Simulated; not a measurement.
# CH₃O+ (singlet): correlated methods under varied settings

Aim: run CH₃O+ (singlet) at one geometry under a spread of methods and options, and see what each costs and gives.

Computed with an electronic-structure code, Gaussian basis. Level: the settings change from run to run.

21 further runs of the same task are left out: 1 for a mislabelled method, 8 that didn't finish, 12 set aside as unsound or not needed.

**1. The geometry**

The geometry is a PBE0/def2-TZVP stationary point (not a proven minimum) of the parent state, kept for this charge and spin.

5 atoms, charge 1, spin multiplicity 1.

Atoms are counted from 1 here; the program's logs count them from 0.

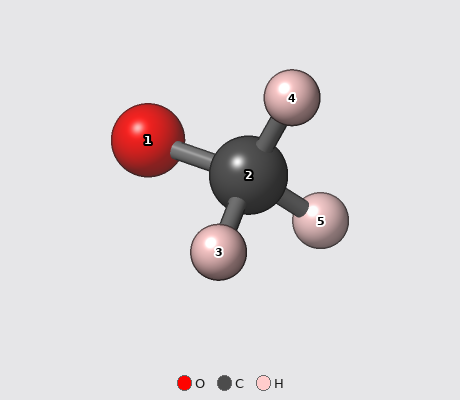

The structure; oxygen red, carbon dark grey, hydrogen pink; atoms are numbered from 1 in the order of the file.

**2. MP2 on UHF/cc-pVDZ**

Input file in.yaml:

```yaml
crystal:
  periodic: [false, false, false]
  atoms:
    - {symbol: O, position_ang: [0.000000, 0.001105, 0.695061]}
    - {symbol: C, position_ang: [0.000000, 0.009438, -0.660775]}
    - {symbol: H, position_ang: [0.868643, -0.569422, -1.021453]}
    - {symbol: H, position_ang: [0.000000, 1.008845, -1.116196]}
    - {symbol: H, position_ang: [-0.868643, -0.569422, -1.021453]}
basis:
  gaussian: {orbitals: cc-pVDZ}
total_charge: 1
magnetization: {spin_polarized: true, initial_magnetization: 0}
correlation: {method: mp2, electrons: valence}
```

Command:

```bash
$ dft run in.yaml --threads 1 --pin off --events-out ev --progress --plain --max-ram 2393MiB
```

Standard output:

```text
Functional definition: HF
  name "HF"
  cite "Fock, Z. Phys. 61, 126 (1930) doi:10.1007/BF01340294"
  parent pbe
  exchange = exact_x
  correlation = 0
386 factors; integrals over basis functions are off by at most 1.1e-3 eV
mean field evaluation 1: about -3095.2286 eV, gradient 3.1e1 eV
mean field evaluation 2: about -3095.2299 eV, gradient 3.1e1 eV
mean field evaluation 4: about -3100.7705 eV, gradient 5.5e0 eV
mean field evaluation 8: about -3101.1861 eV, gradient 1.4e-1 eV
mean field evaluation 16: about -3101.2065 eV, gradient 5.1e-1 eV
mean field evaluation 32: about -3100.9505 eV, gradient 4.3e0 eV
mean field evaluation 64: about -3100.8871 eV, gradient 1.0e0 eV
mean field evaluation 96: about -3103.1043 eV, gradient 2.8e-2 eV
mean field evaluation 128: about -3103.1042 eV, gradient 8.1e-1 eV
mean field evaluation 160: about -3102.6237 eV, gradient 3.3e0 eV
mean field evaluation 192: about -3103.1157 eV, gradient 4.3e-2 eV
mean field evaluation 224: about -3095.2292 eV, gradient 3.1e1 eV
mean field -3103.11634677 eV, -114.0374223759 hartree, gradient 2.3e-6 eV, S^2 1.011948; 18 other end points of the search recorded, 0 dependent functions left out
2 core orbitals not correlated: weight in the atoms' cores, before any rotation towards them, 1.000 or more for the frozen orbitals, at most 0.000 for the correlated occupied ones
reference -3103.11634677 eV, -114.0374223759 hartree; 6, 6 occupied and 35, 35 virtual orbitals, 386 factors
second order -7.08429172 eV of doubles, -0.00000000 eV of singles
Total energy: -3110.20063848 eV, -114.2977652946 hartree
```

Wall time 1.1 s (1 thread of Arm Neoverse V2, shared host).

From the report: ⟨S²⟩ of the determinant 1.012 (pure singlet: 0.00). The determinant is far from a pure spin state, so its energy mixes those of several spin states (harmless only where they are near-degenerate, as at dissociation).

**3. CASSCF(4,5)/cc-pVDZ**

Changes to in.yaml since step 2:

```diff
@@ -11,3 +11,3 @@
 total_charge: 1
-magnetization: {spin_polarized: true, initial_magnetization: 0}
-correlation: {method: mp2, electrons: valence}
+correlation: {active_space: {window: {electrons: 4, orbitals: 5}, states: [{multiplicity: 1, weights: [0.5, 1, 0.5]}, {multiplicity: 3, weights: [1]}], root: 1}}
+accuracy: high
```

The command is unchanged.

Standard output, cut to the lines that bear on the results:

```text
Functional definition: HF
  name "HF"
  cite "Fock, Z. Phys. 61, 126 (1930) doi:10.1007/BF01340294"
  parent pbe
[...]
960 factors; integrals over basis functions are off by at most 3.6e-9 eV
[...]
mean field -3101.18631686 eV, -113.9664950852 hartree, gradient 2.5e-8 eV, S^2 0.000000; 7 other end points of the search recorded, 0 dependent functions left out
reference -3101.18631686 eV, -113.9664950852 hartree; 8, 8 occupied and 35, 35 virtual orbitals, 960 factors
state -3102.68273927 eV, -114.0214875944 hartree
state -3102.56331704 eV, -114.0170989081 hartree
state -3100.77804511 eV, -113.9514913751 hartree
state -3104.54190581 eV, -114.0898107046 hartree
[...]
Total energy: -3102.56331704 eV, -114.0170989081 hartree
```

It took 4.6 s on 1 thread of Arm Neoverse V2, shared host.

From the report: 100 determinants; active occupations (of the averaged states) 1.98, 1.01, 0.99, 0.02, 0.00.

**4. MP2 on RHF/def2-SVP**

Changes to in.yaml since step 3:

```diff
@@ -9,5 +9,7 @@
 basis:
-  gaussian: {orbitals: cc-pVDZ}
+  gaussian: {orbitals: def2-SVP}
 total_charge: 1
-correlation: {active_space: {window: {electrons: 4, orbitals: 5}, states: [{multiplicity: 1, weights: [0.5, 1, 0.5]}, {multiplicity: 3, weights: [1]}], root: 1}}
-accuracy: high
+magnetization: {spin_polarized: false}
+correlation: {method: mp2, electrons: valence}
+scf: {lower_state_search: light}
+output: {forces: true}
```

Same command.

Standard output, cut to the lines that bear on the results:

```text
Functional definition: HF
  name "HF"
  cite "Fock, Z. Phys. 61, 126 (1930) doi:10.1007/BF01340294"
  parent pbe
[...]
431 factors; integrals over basis functions are off by at most 1.3e-3 eV
[...]
mean field -3098.38148423 eV, -113.8634193871 hartree, gradient 2.2e-6 eV, S^2 0.000000; 6 other end points of the search recorded, 0 dependent functions left out; unrestricted orbitals would lower it
[...]
unrestricted determinant -3100.31968470 eV, -113.9346469407 hartree, S^2 1.0116
2 core orbitals not correlated: weight in the atoms' cores, before any rotation towards them, 1.000 or more for the frozen orbitals, at most 0.000 for the correlated occupied ones
reference -3098.38148423 eV, -113.8634193871 hartree; 6, 6 occupied and 35, 35 virtual orbitals, 431 factors
second order -7.96262903 eV of doubles, -0.00000000 eV of singles
[...]
Total energy: -3106.34411326 eV, -114.1560406068 hartree
Atom 0 at     0.000000     0.001105     0.695061 Å, force     0.000000    -0.647655    -5.303815 eV/Å
Atom 1 at     0.000000     0.009438    -0.660775 Å, force    -0.000000     4.928405     5.799444 eV/Å
Atom 2 at     0.868643    -0.569422    -1.021453 Å, force     0.703464    -2.204012    -0.350048 eV/Å
Atom 3 at     0.000000     1.008845    -1.116196 Å, force    -0.000000     0.127274     0.204467 eV/Å
Atom 4 at    -0.868643    -0.569422    -1.021453 Å, force    -0.703464    -2.204012    -0.350048 eV/Å
Dipole moment:     0.000000    -0.162974    -0.660860 e Å
```

Wall time 0.45 s (1 thread of Arm Neoverse V2, shared host).

**5. MP2 on UHF/cc-pVDZ**

Changes to in.yaml since step 4:

```diff
@@ -9,7 +9,6 @@
 basis:
-  gaussian: {orbitals: def2-SVP}
+  gaussian: {orbitals: cc-pVDZ}
 total_charge: 1
-magnetization: {spin_polarized: false}
-correlation: {method: mp2, electrons: valence}
-scf: {lower_state_search: light}
+magnetization: {spin_polarized: true, initial_magnetization: 0}
+correlation: {method: mp2, electrons: outside_noble_gas}
 output: {forces: true}
```

Launched as before.

Standard output, cut to the lines that bear on the results:

```text
Functional definition: HF
  name "HF"
  cite "Fock, Z. Phys. 61, 126 (1930) doi:10.1007/BF01340294"
  parent pbe
[...]
386 factors; integrals over basis functions are off by at most 1.1e-3 eV
[...]
mean field -3103.11634677 eV, -114.0374223759 hartree, gradient 2.3e-6 eV, S^2 1.011948; 18 other end points of the search recorded, 0 dependent functions left out
2 core orbitals not correlated: weight in the atoms' cores, before any rotation towards them, 1.000 or more for the frozen orbitals, at most 0.000 for the correlated occupied ones
reference -3103.11634677 eV, -114.0374223759 hartree; 6, 6 occupied and 35, 35 virtual orbitals, 386 factors
second order -7.08429172 eV of doubles, -0.00000000 eV of singles
[...]
Total energy: -3110.20063848 eV, -114.2977652946 hartree
Atom 0 at     0.000000     0.001105     0.695061 Å, force     0.000000     0.073004    -3.017623 eV/Å
Atom 1 at     0.000000     0.009438    -0.660775 Å, force    -0.000000     0.074733     2.840904 eV/Å
Atom 2 at     0.868643    -0.569422    -1.021453 Å, force     0.928552    -0.455682     0.038600 eV/Å
Atom 3 at     0.000000     1.008845    -1.116196 Å, force    -0.000000     0.763627     0.099519 eV/Å
Atom 4 at    -0.868643    -0.569422    -1.021453 Å, force    -0.928552    -0.455682     0.038600 eV/Å
Dipole moment:     0.000000    -0.030662    -0.461061 e Å
```

Run time: 1.2 s. Hardware: 1 thread of Arm Neoverse V2, shared host.

From the report: ⟨S²⟩ of the determinant 1.012 (pure singlet: 0.00). The determinant is far from a pure spin state, so its energy mixes those of several spin states (harmless only where they are near-degenerate, as at dissociation).

**6. BCCD on RHF/6-31++G****

Changes to in.yaml since step 5:

```diff
@@ -9,6 +9,6 @@
 basis:
-  gaussian: {orbitals: cc-pVDZ}
+  gaussian: {orbitals: "6-31++G**", fitting: {mean_field: def2-universal-jkfit}}
 total_charge: 1
-magnetization: {spin_polarized: true, initial_magnetization: 0}
-correlation: {method: mp2, electrons: outside_noble_gas}
+magnetization: {spin_polarized: false}
+correlation: {method: bccd, electrons: all}
 output: {forces: true}
```

Launched as before.

Standard output, cut to the lines that bear on the results:

```text
Functional definition: HF
  name "HF"
  cite "Fock, Z. Phys. 61, 126 (1930) doi:10.1007/BF01340294"
  parent pbe
[...]
206 factors; integrals over basis functions are off by at most 2.2e-1 eV
[...]
mean field -3101.01774274 eV, -113.9603001005 hartree, gradient 1.4e-6 eV, S^2 0.000000; 7 other end points of the search recorded, 0 dependent functions left out; unrestricted orbitals would lower it
[...]
determinant -3101.01774274 eV, -113.9603001005 hartree, with singles and doubles -3110.26680585 eV, -114.3001969006 hartree
determinant -3100.69124020 eV, -113.9483013534 hartree, with singles and doubles -3109.85818594 eV, -114.2851803959 hartree
determinant -3101.01774274 eV, -113.9603001005 hartree, with singles and doubles -3110.27599487 eV, -114.3005345906 hartree
determinant -3100.69124020 eV, -113.9483013534 hartree, with singles and doubles -3109.88255759 eV, -114.2860760372 hartree
unrestricted determinant -3102.94641282 eV, -114.0311774186 hartree, S^2 1.0131
reference -3101.01774274 eV, -113.9603001005 hartree; 8, 8 occupied and 48, 48 virtual orbitals, 206 factors
second order -8.15379288 eV of doubles, -0.00000000 eV of singles
cycle   1  -9.15851099 eV  change    1.0e-1 eV  update   4.2e-2
[...]
cycle  17  -9.20154987 eV  change    1.6e-8 eV  update   1.4e-7
WARN: the results are in doubt because among natural orbitals full CI differs from the method by -0.190 eV
[...]
Total energy: -3110.21929261 eV, -114.2984508212 hartree
Atom 0 at     0.000000     0.001105     0.695061 Å, force    -0.000000    -0.533273    -3.229750 eV/Å
Atom 1 at     0.000000     0.009438    -0.660775 Å, force    -0.000000     4.093794     3.118555 eV/Å
Atom 2 at     0.868643    -0.569422    -1.021453 Å, force     0.405008    -1.696518    -0.139075 eV/Å
Atom 3 at     0.000000     1.008845    -1.116196 Å, force    -0.000000    -0.167485     0.389346 eV/Å
Atom 4 at    -0.868643    -0.569422    -1.021453 Å, force    -0.405008    -1.696518    -0.139075 eV/Å
Dipole moment:     0.000000    -0.144015    -0.605236 e Å
In doubt: among natural orbitals full CI differs from the method by -0.190 eV
```

Run time: 3 s. Hardware: 1 thread of Arm Neoverse V2, shared host.

From the report: correlation -9.2015 eV; largest double amplitude 0.15. The program marks this result as in doubt; its last lines say why.

**7. BCCD on RHF/STO-3G**

Changes to in.yaml since step 6:

```diff
@@ -9,6 +9,7 @@
 basis:
-  gaussian: {orbitals: "6-31++G**", fitting: {mean_field: def2-universal-jkfit}}
+  gaussian: {orbitals: STO-3G}
 total_charge: 1
 magnetization: {spin_polarized: false}
-correlation: {method: bccd, electrons: all}
-output: {forces: true}
+hamiltonian: {pseudopotentials: {relativity: scalar}}
+correlation: {method: bccd, electrons: outside_noble_gas}
+accuracy: high
```

Launched as before.

Standard output, cut to the lines that bear on the results:

```text
Functional definition: HF
  name "HF"
  cite "Fock, Z. Phys. 61, 126 (1930) doi:10.1007/BF01340294"
  parent pbe
[...]
209 factors; integrals over basis functions are off by at most 1.7e-8 eV
[...]
mean field -3064.24719634 eV, -112.6090074443 hartree, gradient 1.3e-8 eV, S^2 0.000000; 8 other end points of the search recorded, 0 dependent functions left out; unrestricted orbitals would lower it
determinant -3064.24719634 eV, -112.6090074443 hartree, with singles and doubles -3067.65561820 eV, -112.7342646372 hartree
determinant -3063.98648808 eV, -112.5994265925 hartree, with singles and doubles -3067.34654994 eV, -112.7229065882 hartree
determinant -3064.24719634 eV, -112.6090074443 hartree, with singles and doubles -3067.76660153 eV, -112.7383431992 hartree
determinant -3063.98648808 eV, -112.5994265925 hartree, with singles and doubles -3067.57905535 eV, -112.7314510042 hartree
unrestricted determinant -3066.30390593 eV, -112.6845901276 hartree, S^2 1.0022
2 core orbitals not correlated: weight in the atoms' cores, before any rotation towards them, 1.000 or more for the frozen orbitals, at most 0.000 for the correlated occupied ones
reference -3064.24719634 eV, -112.6090074443 hartree; 6, 6 occupied and 5, 5 virtual orbitals, 209 factors
second order -2.41443990 eV of doubles, -0.00000000 eV of singles
cycle   1  -3.50803571 eV  change    1.1e-2 eV  update   1.7e-2
[...]
cycle  28  -3.48662886 eV  change   1.2e-10 eV  update  8.9e-10
WARN: the results are in doubt because among natural orbitals full CI differs from the method by -0.300 eV
Total energy: -3067.73382520 eV, -112.7371386916 hartree
Relativity: scalar
In doubt: among natural orbitals full CI differs from the method by -0.300 eV
```

Run time: 0.3 s. Hardware: 1 thread of Arm Neoverse V2, shared host.

From the report: correlation -3.4866 eV; largest double amplitude 0.30. The program marks this result as in doubt; its last lines say why.

**8. CCSDT(Q)/B on UHF/6-31G**

Changes to in.yaml since step 7:

```diff
@@ -9,7 +9,5 @@
 basis:
-  gaussian: {orbitals: STO-3G}
+  gaussian: {orbitals: 6-31G}
 total_charge: 1
-magnetization: {spin_polarized: false}
-hamiltonian: {pseudopotentials: {relativity: scalar}}
-correlation: {method: bccd, electrons: outside_noble_gas}
-accuracy: high
+magnetization: {spin_polarized: true, initial_magnetization: 0}
+correlation: {method: ccsdt_q_b, electrons: outside_noble_gas}
```

Launched as before.

Standard output, cut to the lines that bear on the results:

```text
Functional definition: HF
  name "HF"
  cite "Fock, Z. Phys. 61, 126 (1930) doi:10.1007/BF01340294"
  parent pbe
[...]
511 factors; integrals over basis functions are off by at most 1.6e-7 eV
[...]
mean field -3101.47701200 eV, -113.9771779343 hartree, gradient 2.1e-6 eV, S^2 1.006291; 18 other end points of the search recorded, 0 dependent functions left out
determinant -3101.47701200 eV, -113.9771779343 hartree, with singles and doubles -3106.89712202 eV, -114.1763633036 hartree
determinant -3101.46595638 eV, -113.9767716477 hartree, with singles and doubles -3106.88625550 eV, -114.1759639663 hartree
determinant -3101.47701200 eV, -113.9771779343 hartree, with singles and doubles -3107.09309189 eV, -114.1835650637 hartree
determinant -3101.46595638 eV, -113.9767716477 hartree, with singles and doubles -3107.08985955 eV, -114.1834462775 hartree
2 core orbitals not correlated: weight in the atoms' cores, before any rotation towards them, 1.000 or more for the frozen orbitals, at most 0.000 for the correlated occupied ones
reference -3101.46595638 eV, -113.9767716477 hartree; 6, 6 occupied and 16, 16 virtual orbitals, 511 factors
second order -4.35227716 eV of doubles, -0.00000000 eV of singles
cycle   1  -4.76830028 eV  change   -4.2e-1 eV  update   1.0e-1
[...]
cycle  34  -6.23447914 eV  change    1.8e-7 eV  update   7.3e-8
perturbative correction -0.05088203 eV, -0.0018698803 hartree
WARN: the results are in doubt because among natural orbitals full CI differs from the method by +1.776 eV
Total energy: -3107.75131755 eV, -114.2077544104 hartree
In doubt: among natural orbitals full CI differs from the method by +1.776 eV
```

Wall time 7 s (1 thread of Arm Neoverse V2, shared host).

From the report: ⟨S²⟩ of the determinant 1.007 (pure singlet: 0.00); correlation -6.2854 eV; T1 0.030; largest double amplitude 0.50. The determinant is far from a pure spin state, so its energy mixes those of several spin states (harmless only where they are near-degenerate, as at dissociation). Mind the lines of doubt at the end of the log.

**9. CCSD(T) on UHF/6-31G***

Changes to in.yaml since step 8:

```diff
@@ -9,5 +9,5 @@
 basis:
-  gaussian: {orbitals: 6-31G}
+  gaussian: {orbitals: "6-31G*"}
 total_charge: 1
 magnetization: {spin_polarized: true, initial_magnetization: 0}
-correlation: {method: ccsdt_q_b, electrons: outside_noble_gas}
+correlation: {method: ccsd_t, electrons: outside_noble_gas, diis_vectors: 2}
```

Same command.

Standard output, cut to the lines that bear on the results:

```text
Functional definition: HF
  name "HF"
  cite "Fock, Z. Phys. 61, 126 (1930) doi:10.1007/BF01340294"
  parent pbe
[...]
365 factors; integrals over basis functions are off by at most 1.7e-3 eV
[...]
mean field -3102.76201772 eV, -114.0244010237 hartree, gradient 2.6e-6 eV, S^2 1.012167; 17 other end points of the search recorded, 0 dependent functions left out
determinant -3102.76201772 eV, -114.0244010237 hartree, with singles and doubles -3110.55776921 eV, -114.3108896068 hartree
determinant -3102.75030766 eV, -114.0239706867 hartree, with singles and doubles -3110.54412312 eV, -114.3103881221 hartree
determinant -3102.76201772 eV, -114.0244010237 hartree, with singles and doubles -3110.63126090 eV, -114.3135903763 hartree
determinant -3102.75030766 eV, -114.0239706867 hartree, with singles and doubles -3110.62168054 eV, -114.3132383046 hartree
determinant -3100.83299621 eV, -113.9535107907 hartree, with singles and doubles -3109.40625356 eV, -114.2685721872 hartree
determinant -3100.55002741 eV, -113.9431118790 hartree, with singles and doubles -3108.91049638 eV, -114.2503534469 hartree
determinant -3100.50764986 eV, -113.9415545329 hartree, with singles and doubles -3108.99815848 eV, -114.2535749696 hartree
2 core orbitals not correlated: weight in the atoms' cores, before any rotation towards them, 1.000 or more for the frozen orbitals, at most 0.000 for the correlated occupied ones
reference -3102.76201772 eV, -114.0244010237 hartree; 6, 6 occupied and 28, 28 virtual orbitals, 365 factors
second order -6.57883431 eV of doubles, -0.00000000 eV of singles
cycle   1  -7.86924473 eV  change   -1.6e-6 eV  update   4.2e-6
perturbative correction -0.36780832 eV, -0.0135167066 hartree
WARN: the results are in doubt because among natural orbitals full CI differs from the method by +1.534 eV
Total energy: -3110.99907077 eV, -114.3271071401 hartree
In doubt: among natural orbitals full CI differs from the method by +1.534 eV
```

Wall time 3.8 s (1 thread of Arm Neoverse V2, shared host).

From the report: ⟨S²⟩ of the determinant 1.012 (pure singlet: 0.00); correlation -8.2371 eV; T1 0.043; largest double amplitude 0.14. The determinant is far from a pure spin state, so its energy mixes those of several spin states (harmless only where they are near-degenerate, as at dissociation). The program marks this result as in doubt; its last lines say why.

**10. All runs side by side**

 † marks a result that the program doubts.

```tsv
level	correlated	functions	energy (eV)	time
MP2 on UHF/cc-pVDZ	valence	43	-3110.2006	1.1 s
CASSCF(4,5)/cc-pVDZ (excited root 1 of an average)		43	-3102.5633	4.6 s
MP2 on RHF/def2-SVP	valence	43	-3106.3441	0.45 s
MP2 on UHF/cc-pVDZ	outside noble gas	43	-3110.2006	1.2 s
BCCD on RHF/6-31++G** †	all	56	-3110.2193	3 s
BCCD on RHF/STO-3G (relativity set) †	outside noble gas	13	-3067.7338	0.3 s
CCSDT(Q)/B on UHF/6-31G †	outside noble gas	24	-3107.7513	7 s
CCSD(T) on UHF/6-31G* †	outside noble gas	36	-3110.9991	3.8 s
```

**11. Summary of results**

```
quantity                                         value
    runs                                             8
quickest  BCCD on RHF/STO-3G (relativity set) †, 0.3 s
 slowest                CCSDT(Q)/B on UHF/6-31G †, 7 s
```

Total energies in different bases, with other cores or another treatment of relativity can't be set against each other. CCSDT(Q)/B on UHF/6-31G † took 23 times as long as BCCD on RHF/STO-3G (relativity set) †; the jobs differ in more than the method.
